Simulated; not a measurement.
## ZnS (Wurtzite-2H, P6_3mc): ε0 across the axis, mean against volume, fitted and tested on a withheld row

The database entry behind the starting cell differs from later determinations by our own check (about 0.4 % short), so it need not match the best structure at ambient conditions.

System: ZnS (Wurtzite-2H, P6_3mc), 2 S and 2 Zn in the cell. From the study “ZnS (Wurtzite-2H, P6_3mc): zone-centre modes under pressure”.

Method: DFT PBE, scalar-relativistic, plane waves, PAW; PAW set soft_1. Settings shared by all rows: cutoff 420 eV. Only the zone centre was solved, so an instability at another wavevector cannot show here.

Each row is one cell with its response, relaxed at fixed volume as far as symmetry leaves anything free; energies are extrapolated to zero smearing, and E0 is that at rest; the axis is the Cartesian z axis of the cell; shape and atoms are relaxed in each cell where symmetry leaves them free.

The table, with one value held back:

```
volume (Å³/atom)  ε0 across the axis, mean
          18.167                     7.919
          18.571                     8.095
          18.975                     8.287
          19.379                     8.497
          19.782                     8.727
          19.984                     8.849
          20.186                     8.977
           20.59                     9.248
          20.993                         ?
          21.397                     9.858
```

What ε0 across the axis, mean should the row at volume = 20.993 Å³/atom hold? Fit a suitable law to the other rows.

**Law.** No simple law fixes how ε0 follows the volume; over a few percent its logarithm is smooth, so a cubic in u = ln(V/19.984) is fitted. In symbols, ln ε0 = c0 + c1 u + c2 u² + c3 u³.

**Fit.** Least squares on 9 rows gives c0 = 2.18033, c1 = 1.39716, c2 = 2.58214 and c3 = 1.48568.

```
volume (Å³/atom)   ln ε0  computed     fit  computed − fit
          18.167  2.0693     7.919  7.9195         -0.0005
          18.571  2.0912     8.095  8.0944          0.0006
          18.975  2.1147     8.287  8.2868          0.0002
          19.379  2.1397     8.497  8.4975         -0.0005
          19.782  2.1664     8.727  8.7268          0.0002
          19.984  2.1803     8.849  8.8492         -0.0002
          20.186  2.1947     8.977  8.9768          0.0002
           20.59  2.2244     9.248  9.2480          0.0000
          21.397  2.2883     9.858  9.8582         -0.0002
```

At u = 0 the slope d ln ε0 / d ln V is 1.4, so ε0 rises as the cell expands.

**Prediction.** At volume = 20.993 Å³/atom, the fit gives ln ε0 = 2.2556, so the law predicts 9.5409. The computed value is 9.541, within one unit of its last digit of the prediction. The row lies between fitted rows, so this is an interpolation.

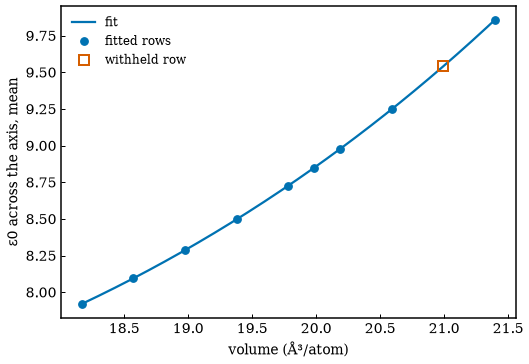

The rows, the fitted law and the withheld row.

Measured cost of this study's runs, whether or not they are used above (PBE, ZnS, 4 atoms, cutoff 420 eV), all on 8 threads of Intel Xeon at 2.70GHz, shared host:

| run | k-mesh | runs | wall time |
| --- | --- | --- | --- |
| cell relaxation | 9×9×6 | 1 | 8.3 s |
| cell relaxation | 12×12×8 | 10 | 6.8 to 17 s each |
| DFPT phonons and Raman tensors | 12×12×8 | 1 | 5.3 min |
| DFPT phonons | 12×12×8 | 9 | 90 s to 2.4 min each |

[Logs are printed without paths, hosts, clocks, repeated set-up lines and the standing remarks that a program may print on its own settings, such as how far it seeks lower states.]

[Hosts, paths, dates, database ids (printed as entryN), source tags and the programs' standing remarks are cut or masked in the printed files.]
